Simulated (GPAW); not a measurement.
# HgSe: electron bands

HgSe (space group F4̄3m, No. 216), a = 6.078 Å. The bands below were calculated in GPAW with the LDA functional (a plane-wave cutoff of 420 eV and 8 × 8 × 8 k-points). Zero is the Fermi level.

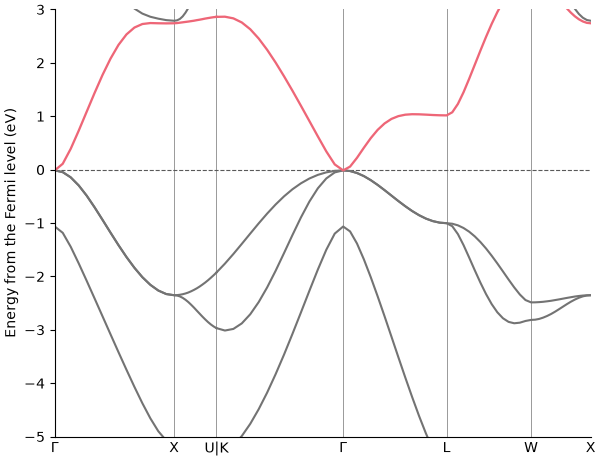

There is no gap: one band passes through the Fermi level on the path. It runs from −0.01 eV at Γ to 3.62 eV at W. The run leaves out spin–orbit coupling, which for Hg splits and shifts bands noticeably.

The run (GPAW, SCF and bands, LDA, HgSe, 2 atoms, k-mesh 8×8×8, cutoff 420 eV, dense mesh 12×12×12) took 27 s on 4 MPI ranks of Arm Neoverse V2, shared host.
